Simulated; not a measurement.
# C₂H₄SeSi: single points with varied inputs

How do the results and run time of C₂H₄SeSi respond when the settings are drawn wide?

Method: the settings change from run to run; program: unnamed code, Gaussian basis.

## (1) The relaxed structure

The geometry comes from an earlier relaxation with PBE0-D4 in a triple-zeta def2 set; it is a stationary point, not always the lowest conformer.

SMILES `C=C1[SiH2][Se]1`, 8 atoms, charge 0, spin multiplicity 1.

Atoms are counted from 1 here; the program's logs count them from 0.

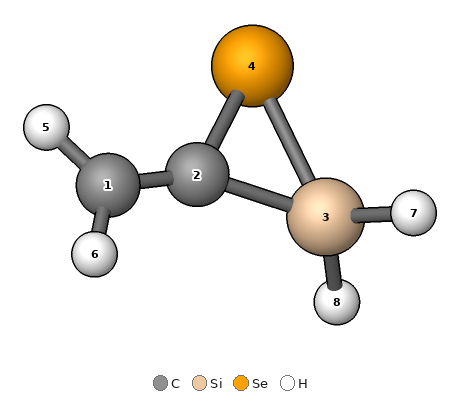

The structure; carbon grey, silicon light orange, selenium orange, hydrogen white; atoms are numbered from 1 in the order of the file.

## (2) PBE0-DH/cc-pVTZ

Contents of in.yaml:

```yaml
crystal:
  periodic: [false, false, false]
  atoms:
    - {symbol: C, position_ang: [-0.573752, 1.478284, -0.213128]}
    - {symbol: C, position_ang: [-0.156468, 0.226183, -0.272630]}
    - {symbol: Si, position_ang: [0.591870, -1.265619, 0.426039]}
    - {symbol: Se, position_ang: [-0.153686, -1.112901, -1.691294]}
    - {symbol: H, position_ang: [-1.027486, 1.986949, -1.057038]}
    - {symbol: H, position_ang: [-0.468543, 2.041497, 0.708780]}
    - {symbol: H, position_ang: [2.052252, -1.318099, 0.658007]}
    - {symbol: H, position_ang: [-0.172186, -2.093293, 1.385463]}
basis:
  gaussian: {orbitals: cc-pVTZ}
hamiltonian: {xc: {name: PBE0-DH}}
output: {forces: true}
```

Launch:

```bash
$ dft run in.yaml --threads 2 --pin off --events-out ev --progress --plain --max-ram 4352MiB
```

What it wrote (excerpt; [...] marks lines left out):

```text
Functional definition: PBE0-DH
  name "PBE0-DH"
  cite "Brémond & Adamo, J. Chem. Phys. 135, 024106 (2011) doi:10.1063/1.3604569"
  cite "Perdew, Burke & Ernzerhof, Phys. Rev. Lett. 77, 3865 (1996) doi:10.1103/PhysRevLett.77.3865"
[...]
1139 factors; integrals over basis functions are off by at most 1.1e-3 eV
[...]
mean field -75348.05804642 eV, -2768.9900604578 hartree, gradient 8.2e-6 eV, S^2 0.000000; 0 other end points of the search recorded, 0 dependent functions left out
16 core orbitals not correlated: weight in the atoms' cores, before any rotation towards them, 1.000 or more for the frozen orbitals, at most 0.000 for the correlated occupied ones
reference -75348.05806534 eV, -2768.9900611532 hartree; 16, 16 occupied and 161, 161 virtual orbitals, 1139 factors
second order -22.35383976 eV of doubles, -0.00000000 eV of singles
[...]
Total energy: -75350.85229531 eV, -2769.0927472106 hartree
Atom 0 at    -0.573752     1.478284    -0.213128 Å, force    -0.005204     0.015523     0.001916 eV/Å
Atom 1 at    -0.156468     0.226183    -0.272630 Å, force    -0.065973     0.118959    -0.073189 eV/Å
Atom 2 at     0.591870    -1.265619     0.426039 Å, force     0.036966    -0.065069     0.042201 eV/Å
Atom 3 at    -0.153686    -1.112901    -1.691294 Å, force     0.009052     0.066944     0.099743 eV/Å
Atom 4 at    -1.027486     1.986949    -1.057038 Å, force     0.063430    -0.081909     0.104510 eV/Å
Atom 5 at    -0.468543     2.041497     0.708780 Å, force    -0.008601    -0.087478    -0.119203 eV/Å
Atom 6 at     2.052252    -1.318099     0.658007 Å, force    -0.059879     0.000697    -0.013157 eV/Å
Atom 7 at    -0.172186    -2.093293     1.385463 Å, force     0.030209     0.032332    -0.042822 eV/Å
Dipole moment:     0.084725     0.042592     0.304816 e Å
```

Wall time 22 s (2 threads of Arm Neoverse V1, shared host); peak memory 0.61 GiB.

Largest force 0.154 eV/Å, dipole 1.53 D.

## (3) PBE-QIDH/def2-mTZVPP

Set apart from the defaults: a grid of angular degree 47.

in.yaml, as its differences from that of step 2:

```diff
@@ -12,4 +12,3 @@
 basis:
-  gaussian: {orbitals: cc-pVTZ}
-hamiltonian: {xc: {name: PBE0-DH}}
-output: {forces: true}
+  gaussian: {orbitals: def2-mTZVPP, final_grid: {core_spheres: 20, valence_spheres: 16, degree: 47}}
+hamiltonian: {xc: {name: PBE-QIDH}}
```

Same command.

What it wrote (excerpt; [...] marks lines left out):

```text
Functional definition: PBE-QIDH
  name "PBE-QIDH"
  cite "Brémond, Sancho-García, Pérez-Jiménez & Adamo, J. Chem. Phys. 141, 031101 (2014) doi:10.1063/1.4890314"
  cite "Perdew, Burke & Ernzerhof, Phys. Rev. Lett. 77, 3865 (1996) doi:10.1103/PhysRevLett.77.3865"
[...]
1123 factors; integrals over basis functions are off by at most 1.1e-3 eV
[...]
mean field -75333.76413061 eV, -2768.4647687405 hartree, gradient 2.9e-6 eV, S^2 0.000000; 0 other end points of the search recorded, 0 dependent functions left out
16 core orbitals not correlated: weight in the atoms' cores, before any rotation towards them, 1.000 or more for the frozen orbitals, at most 0.000 for the correlated occupied ones
reference -75333.76414235 eV, -2768.4647691721 hartree; 16, 16 occupied and 89, 89 virtual orbitals, 1123 factors
second order -18.56323046 eV of doubles, -0.00000000 eV of singles
Total energy: -75339.95188584 eV, -2768.6921645510 hartree
```

Run time: 7 s. Hardware: 2 threads of Arm Neoverse V1, shared host; peak memory 0.28 GiB.

## (4) revPBE/def2-TZVPP

Set apart from the defaults: finite nuclei, D3(BJ) dispersion, relativity set to none.

in.yaml, as its differences from that of step 3:

```diff
@@ -12,3 +12,4 @@
 basis:
-  gaussian: {orbitals: def2-mTZVPP, final_grid: {core_spheres: 20, valence_spheres: 16, degree: 47}}
-hamiltonian: {xc: {name: PBE-QIDH}}
+  gaussian: {orbitals: def2-TZVPP, nuclear_model: gaussian}
+hamiltonian: {xc: {name: revPBE}, dispersion: d3bj, pseudopotentials: {relativity: none}}
+output: {forces: true}
```

The command is unchanged.

What it wrote (excerpt; [...] marks lines left out):

```text
Functional definition: revPBE
  name "revPBE"
  cite "Zhang & Yang, Phys. Rev. Lett. 80, 890 (1998) doi:10.1103/PhysRevLett.80.890"
  cite "Perdew, Burke & Ernzerhof, Phys. Rev. Lett. 77, 3865 (1996) doi:10.1103/PhysRevLett.77.3865"
[...]
1271 factors; their error is unknown
[...]
mean field -75358.68763993 eV, -2769.3806908143 hartree, gradient 1.8e-5 eV, S^2 0.000000; 0 other end points of the search recorded, 0 dependent functions left out
[...]
reference -75358.68768950 eV, -2769.3806926359 hartree; 32, 32 occupied and 176, 176 virtual orbitals, 1271 factors
Total energy: -75359.17711829 eV, -2769.3986788124 hartree
Atom 0 at    -0.573752     1.478284    -0.213128 Å, force    -0.186991     0.557717     0.023955 eV/Å
Atom 1 at    -0.156468     0.226183    -0.272630 Å, force     0.151751    -0.340872     0.101658 eV/Å
Atom 2 at     0.591870    -1.265619     0.426039 Å, force     0.129819    -0.124399     0.263085 eV/Å
Atom 3 at    -0.153686    -1.112901    -1.691294 Å, force    -0.108510    -0.233042    -0.579611 eV/Å
Atom 4 at    -1.027486     1.986949    -1.057038 Å, force    -0.104309     0.131313    -0.180443 eV/Å
Atom 5 at    -0.468543     2.041497     0.708780 Å, force     0.019113     0.136345     0.204070 eV/Å
Atom 6 at     2.052252    -1.318099     0.658007 Å, force     0.194549    -0.013114     0.036326 eV/Å
Atom 7 at    -0.172186    -2.093293     1.385463 Å, force    -0.095423    -0.113948     0.130961 eV/Å
Dipole moment:     0.067981     0.029708     0.239846 e Å
```

Wall time 4.2 s (2 threads of Arm Neoverse V1, shared host); peak memory 0.25 GiB.

Largest force 0.634 eV/Å, dipole 1.21 D.

## (5) revPBE0/def2-SVP

This run has coordinates scaled by 1.12, density fitting with cc-pVTZ-jkfit, D3(BJ) dispersion.

Contents of in.yaml:

```yaml
crystal:
  periodic: [false, false, false]
  atoms:
    - {symbol: C, position_ang: [-0.642602, 1.655678, -0.238704]}
    - {symbol: C, position_ang: [-0.175244, 0.253325, -0.305345]}
    - {symbol: Si, position_ang: [0.662895, -1.417494, 0.477164]}
    - {symbol: Se, position_ang: [-0.172128, -1.246449, -1.894249]}
    - {symbol: H, position_ang: [-1.150785, 2.225382, -1.183883]}
    - {symbol: H, position_ang: [-0.524769, 2.286477, 0.793834]}
    - {symbol: H, position_ang: [2.298522, -1.476271, 0.736968]}
    - {symbol: H, position_ang: [-0.192849, -2.344488, 1.551718]}
basis:
  gaussian: {orbitals: def2-SVP, fitting: {mean_field: cc-pVTZ-jkfit}}
hamiltonian: {xc: {name: revPBE0}, dispersion: d3bj}
output: {forces: true}
```

Same command.

What it wrote (excerpt; [...] marks lines left out):

```text
Functional definition: revPBE0
  name "revPBE0"
  cite "Zhang & Yang, Phys. Rev. Lett. 80, 890 (1998) doi:10.1103/PhysRevLett.80.890"
  cite "Adamo & Barone, J. Chem. Phys. 110, 6158 (1999) doi:10.1063/1.478522"
  cite "Perdew, Burke & Ernzerhof, Phys. Rev. Lett. 77, 3865 (1996) doi:10.1103/PhysRevLett.77.3865"
[...]
606 factors; integrals over basis functions are off by at most 1.9e-1 eV
[...]
mean field -75344.31084664 eV, -2768.8523534060 hartree, gradient 5.4e-5 eV, S^2 0.000000; 0 other end points of the search recorded, 0 dependent functions left out
[...]
reference -75344.31087940 eV, -2768.8523546097 hartree; 32, 32 occupied and 66, 66 virtual orbitals, 606 factors
Total energy: -75344.71600683 eV, -2768.8672427684 hartree
Atom 0 at    -0.642602     1.655678    -0.238704 Å, force     1.003302    -2.988431    -0.116866 eV/Å
Atom 1 at    -0.175244     0.253325    -0.305345 Å, force    -0.849370     2.398258    -0.034919 eV/Å
Atom 2 at     0.662895    -1.417494     0.477164 Å, force    -0.845226     1.253341    -1.250412 eV/Å
Atom 3 at    -0.172128    -1.246449    -1.894249 Å, force     0.620323     1.355145     3.342037 eV/Å
Atom 4 at    -1.150785     2.225382    -1.183883 Å, force     1.328258    -1.598330     2.352505 eV/Å
Atom 5 at    -0.524769     2.286477     0.793834 Å, force    -0.243894    -1.718038    -2.576623 eV/Å
Atom 6 at     2.298522    -1.476271     0.736968 Å, force    -2.075990     0.102087    -0.344608 eV/Å
Atom 7 at    -0.192849    -2.344488     1.551718 Å, force     1.062597     1.195968    -1.371113 eV/Å
Dipole moment:     0.118091     0.023317     0.386371 e Å
```

It took 1.8 s on 2 threads of Arm Neoverse V1, shared host.

Largest force 3.659 eV/Å, dipole 1.94 D.

## (6) B3LYP5/def2-mTZVPP

This run has atoms shaken by 0.08 Å.

Contents of in.yaml:

```yaml
crystal:
  periodic: [false, false, false]
  atoms:
    - {symbol: C, position_ang: [-0.599275, 1.584400, -0.234307]}
    - {symbol: C, position_ang: [-0.079397, 0.200457, -0.356100]}
    - {symbol: Si, position_ang: [0.505003, -1.211531, 0.341451]}
    - {symbol: Se, position_ang: [-0.220905, -1.165819, -1.617570]}
    - {symbol: H, position_ang: [-0.968297, 1.960481, -1.045454]}
    - {symbol: H, position_ang: [-0.576213, 1.969783, 0.662846]}
    - {symbol: H, position_ang: [1.968103, -1.328049, 0.562317]}
    - {symbol: H, position_ang: [-0.130330, -1.956103, 1.451316]}
basis:
  gaussian: {orbitals: def2-mTZVPP}
hamiltonian: {xc: {name: B3LYP5}}
```

Same command.

What it wrote (excerpt; [...] marks lines left out):

```text
Functional definition: B3LYP5
  name "B3LYP5"
  cite "Stephens, Devlin, Chabalowski & Frisch, J. Phys. Chem. 98, 11623 (1994) doi:10.1021/j100096a001"
  cite "Becke, Phys. Rev. A 38, 3098 (1988) doi:10.1103/PhysRevA.38.3098"
  cite "Lee, Yang & Parr, Phys. Rev. B 37, 785 (1988) doi:10.1103/PhysRevB.37.785"
  cite "Vosko, Wilk & Nusair, Can. J. Phys. 58, 1200 (1980) doi:10.1139/p80-159"
[...]
1245 factors; their error is unknown
[...]
mean field -75359.19011121 eV, -2769.3991562935 hartree, gradient 6.3e-5 eV, S^2 0.000000; 0 other end points of the search recorded, 0 dependent functions left out
reference -75359.19035979 eV, -2769.3991654285 hartree; 32, 32 occupied and 89, 89 virtual orbitals, 1245 factors
Total energy: -75359.19035979 eV, -2769.3991654285 hartree
```

Run time: 2.6 s. Hardware: 2 threads of Arm Neoverse V1, shared host.

## (7) SPW92/def2-mTZVP

Set apart from the defaults: finite nuclei, the search for lower states set to full.

Contents of in.yaml:

```yaml
crystal:
  periodic: [false, false, false]
  atoms:
    - {symbol: C, position_ang: [-0.573752, 1.478284, -0.213128]}
    - {symbol: C, position_ang: [-0.156468, 0.226183, -0.272630]}
    - {symbol: Si, position_ang: [0.591870, -1.265619, 0.426039]}
    - {symbol: Se, position_ang: [-0.153686, -1.112901, -1.691294]}
    - {symbol: H, position_ang: [-1.027486, 1.986949, -1.057038]}
    - {symbol: H, position_ang: [-0.468543, 2.041497, 0.708780]}
    - {symbol: H, position_ang: [2.052252, -1.318099, 0.658007]}
    - {symbol: H, position_ang: [-0.172186, -2.093293, 1.385463]}
basis:
  gaussian: {orbitals: def2-mTZVP, nuclear_model: gaussian}
hamiltonian: {xc: {name: SPW92}}
scf: {lower_state_search: full}
output: {forces: true}
```

The command is unchanged.

What it wrote (excerpt; [...] marks lines left out):

```text
Functional definition: SPW92
  name "SPW92"
  cite "Dirac, Proc. Camb. Phil. Soc. 26, 376 (1930) doi:10.1017/S0305004100016108"
  cite "Slater, Phys. Rev. 81, 385 (1951) doi:10.1103/PhysRev.81.385"
  cite "Perdew & Wang, Phys. Rev. B 45, 13244 (1992) doi:10.1103/PhysRevB.45.13244"
[...]
1128 factors; their error is unknown
[...]
mean field -75221.00252564 eV, -2764.3208561903 hartree, gradient 4.7e-5 eV, S^2 0.000000; 0 other end points of the search recorded, 0 dependent functions left out
[...]
reference -75221.00256245 eV, -2764.3208575433 hartree; 32, 32 occupied and 76, 76 virtual orbitals, 1128 factors
Total energy: -75221.00256245 eV, -2764.3208575433 hartree
Atom 0 at    -0.573752     1.478284    -0.213128 Å, force     0.096664    -0.256231     0.023066 eV/Å
Atom 1 at    -0.156468     0.226183    -0.272630 Å, force    -0.005083    -0.127912    -0.150362 eV/Å
Atom 2 at     0.591870    -1.265619     0.426039 Å, force    -0.019368     0.077987     0.022543 eV/Å
Atom 3 at    -0.153686    -1.112901    -1.691294 Å, force    -0.049079     0.061390    -0.084062 eV/Å
Atom 4 at    -1.027486     1.986949    -1.057038 Å, force    -0.154275     0.175891    -0.285535 eV/Å
Atom 5 at    -0.468543     2.041497     0.708780 Å, force     0.031296     0.198503     0.307574 eV/Å
Atom 6 at     2.052252    -1.318099     0.658007 Å, force     0.227524    -0.003028     0.025402 eV/Å
Atom 7 at    -0.172186    -2.093293     1.385463 Å, force    -0.127679    -0.126602     0.141375 eV/Å
Dipole moment:     0.083170     0.025932     0.282334 e Å
```

Wall time 1.7 s (2 threads of Arm Neoverse V1, shared host).

Largest force 0.369 eV/Å, dipole 1.42 D.

## (8) LC-wPBE/cc-pVTZ-DK

in.yaml, as its differences from that of step 7:

```diff
@@ -12,5 +12,3 @@
 basis:
-  gaussian: {orbitals: def2-mTZVP, nuclear_model: gaussian}
-hamiltonian: {xc: {name: SPW92}}
-scf: {lower_state_search: full}
-output: {forces: true}
+  gaussian: {orbitals: cc-pVTZ-DK}
+hamiltonian: {xc: {name: LC-wPBE}}
```

The command is unchanged.

What it wrote (excerpt; [...] marks lines left out):

```text
Functional definition: LC-wPBE
  name "LC-wPBE"
  cite "Vydrov & Scuseria, J. Chem. Phys. 125, 234109 (2006) doi:10.1063/1.2409292"
  cite "Heyd & Scuseria, J. Chem. Phys. 120, 7274 (2004) doi:10.1063/1.1668634"
  cite "Ernzerhof & Perdew, J. Chem. Phys. 109, 3313 (1998) doi:10.1063/1.476928"
  cite "Perdew, Burke & Ernzerhof, Phys. Rev. Lett. 77, 3865 (1996) doi:10.1103/PhysRevLett.77.3865"
  parent pbe
[...]
1215 factors; their error is unknown
370 factors; integrals over basis functions are off by at most 2.8e-5 eV
[...]
mean field -76143.05090735 eV, -2798.2055092316 hartree, gradient 3.3e-5 eV, S^2 0.000000; 0 other end points of the search recorded, 0 dependent functions left out
reference -76143.05090736 eV, -2798.2055092319 hartree; 32, 32 occupied and 161, 161 virtual orbitals, 1215 factors
Total energy: -76143.05090736 eV, -2798.2055092319 hartree
Relativity: scalar
```

It took 4.6 s on 2 threads of Arm Neoverse V1, shared host; peak memory 0.33 GiB.

## (9) rPW86-PBE/ANO-RCC-VTZP

Set apart from the defaults: D4 dispersion.

in.yaml, as its differences from that of step 8:

```diff
@@ -12,3 +12,4 @@
 basis:
-  gaussian: {orbitals: cc-pVTZ-DK}
-hamiltonian: {xc: {name: LC-wPBE}}
+  gaussian: {orbitals: ANO-RCC-VTZP}
+hamiltonian: {xc: {name: rPW86-PBE}, dispersion: d4}
+output: {forces: true}
```

The command is unchanged.

What it wrote (excerpt; [...] marks lines left out):

```text
Functional definition: rPW86-PBE
  name "rPW86-PBE"
  cite "Murray, Lee & Langreth, J. Chem. Theory Comput. 5, 2754 (2009) doi:10.1021/ct900365q"
  cite "Perdew, Burke & Ernzerhof, Phys. Rev. Lett. 77, 3865 (1996) doi:10.1103/PhysRevLett.77.3865"
  parent pbe
[...]
1409 factors; their error is unknown
[...]
mean field -76194.58114173 eV, -2800.0992104167 hartree, gradient 3.1e-5 eV, S^2 0.000000; 0 other end points of the search recorded, 0 dependent functions left out
[...]
reference -76194.58128092 eV, -2800.0992155317 hartree; 32, 32 occupied and 161, 161 virtual orbitals, 1409 factors
Total energy: -76194.82034839 eV, -2800.1080010991 hartree
Relativity: scalar
Atom 0 at    -0.573752     1.478284    -0.213128 Å, force    -0.126115     0.389103     0.030328 eV/Å
Atom 1 at    -0.156468     0.226183    -0.272630 Å, force     0.074827     0.004691     0.234970 eV/Å
Atom 2 at     0.591870    -1.265619     0.426039 Å, force     0.189137    -0.143474     0.424153 eV/Å
Atom 3 at    -0.153686    -1.112901    -1.691294 Å, force    -0.148505    -0.325495    -0.800472 eV/Å
Atom 4 at    -1.027486     1.986949    -1.057038 Å, force    -0.042423     0.072993    -0.053546 eV/Å
Atom 5 at    -0.468543     2.041497     0.708780 Å, force    -0.004642     0.073669     0.064657 eV/Å
Atom 6 at     2.052252    -1.318099     0.658007 Å, force     0.094323    -0.013039     0.028642 eV/Å
Atom 7 at    -0.172186    -2.093293     1.385463 Å, force    -0.036602    -0.058448     0.071268 eV/Å
Dipole moment:     0.066425     0.019696     0.224416 e Å
```

It took 22 s on 2 threads of Arm Neoverse V1, shared host; peak memory 0.39 GiB.

Largest force 0.877 eV/Å, dipole 1.13 D.

## (10) B3LYP/def2-TZVPD

Set apart from the defaults: multiplicity 3, atoms shaken by 0.15 Å, D4 dispersion.

Contents of in.yaml:

```yaml
crystal:
  periodic: [false, false, false]
  atoms:
    - {symbol: C, position_ang: [-0.551039, 1.416401, -0.318289]}
    - {symbol: C, position_ang: [-0.071649, 0.204410, -0.193308]}
    - {symbol: Si, position_ang: [0.753234, -1.245138, 0.270450]}
    - {symbol: Se, position_ang: [-0.139698, -1.308157, -1.849336]}
    - {symbol: H, position_ang: [-0.955527, 2.133048, -0.996794]}
    - {symbol: H, position_ang: [-0.218212, 1.862611, 0.480085]}
    - {symbol: H, position_ang: [1.854559, -1.589653, 0.569506]}
    - {symbol: H, position_ang: [-0.194093, -1.849467, 1.406834]}
basis:
  gaussian: {orbitals: def2-TZVPD}
magnetization: {spin_polarized: true, initial_magnetization: 2}
hamiltonian: {xc: {name: B3LYP}, dispersion: d4}
```

Same command.

What it wrote (excerpt; [...] marks lines left out):

```text
Functional definition: B3LYP
  name "B3LYP"
  cite "Stephens, Devlin, Chabalowski & Frisch, J. Phys. Chem. 98, 11623 (1994) doi:10.1021/j100096a001"
  cite "Becke, Phys. Rev. A 38, 3098 (1988) doi:10.1103/PhysRevA.38.3098"
  cite "Lee, Yang & Parr, Phys. Rev. B 37, 785 (1988) doi:10.1103/PhysRevB.37.785"
  cite "Vosko, Wilk & Nusair, Can. J. Phys. 58, 1200 (1980) doi:10.1139/p80-159"
[...]
1285 factors; their error is unknown
[...]
mean field -75362.41886049 eV, -2769.5178106408 hartree, gradient 1.5e-5 eV, S^2 2.012289; 6 other end points of the search recorded, 0 dependent functions left out
reference -75362.41916134 eV, -2769.5178216968 hartree; 33, 31 occupied and 177, 179 virtual orbitals, 1285 factors
Total energy: -75362.75974666 eV, -2769.5303379765 hartree
```

It took 46 s on 2 threads of Arm Neoverse V1, shared host; peak memory 1.1 GiB.

⟨S²⟩ 2.012.

## (11) The runs in one table

```tsv
level	charge	multiplicity	geometry	functions	energy (eV)	time
PBE0-DH/cc-pVTZ	0	1	relaxed	193	-75350.852	22 s
PBE-QIDH/def2-mTZVPP	0	1	relaxed	121	-75339.952	7 s
revPBE/def2-TZVPP	0	1	relaxed	208	-75359.177	4.2 s
revPBE0/def2-SVP	0	1	scaled	98	-75344.716	1.8 s
B3LYP5/def2-mTZVPP	0	1	shaken	121	-75359.190	2.6 s
SPW92/def2-mTZVP	0	1	relaxed	108	-75221.003	1.7 s
LC-wPBE/cc-pVTZ-DK	0	1	relaxed	193	-76143.051	4.6 s
rPW86-PBE/ANO-RCC-VTZP	0	1	relaxed	193	-76194.820	22 s
B3LYP/def2-TZVPD	0	3	shaken	210	-75362.760	46 s
```

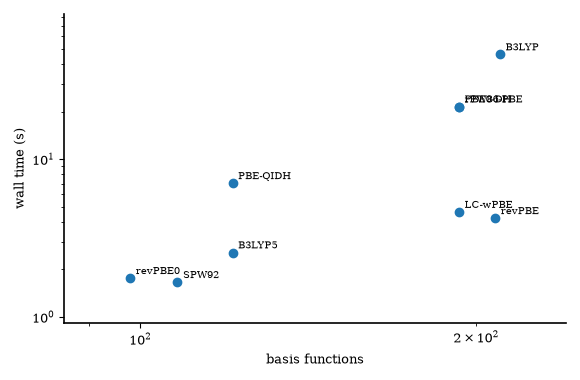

Wall time against the number of basis functions (shared host).

## (12) Summary of results

```
                                         quantity                    value
                                             runs                        9
                                         quickest  SPW92/def2-mTZVP, 1.7 s
                                          slowest   B3LYP/def2-TZVPD, 46 s
spread of total energies, same state and geometry                 973.8 eV
                  dipole, same state and geometry           1.13 to 1.53 D
```

B3LYP/def2-TZVPD took 28 times as long as SPW92/def2-mTZVP. The jobs differ in tasks and options as well as level. The totals spread over 974 eV; they can't be compared across methods or bases. Some of these runs are scalar-relativistic and others not, which shifts the totals of all-electron atoms past neon by eV; core potentials, where a basis has them, take the core out of the total altogether. At the PBE0-D4/def2-TZVP geometry and in the same state, runs without warnings or point charges leave forces up to 0.88 eV/Å (rPW86-PBE/ANO-RCC-VTZP), against 3.7 eV/Å where the atoms were moved. At that geometry and state the dipole changes by 36 % between the lowest and highest value.
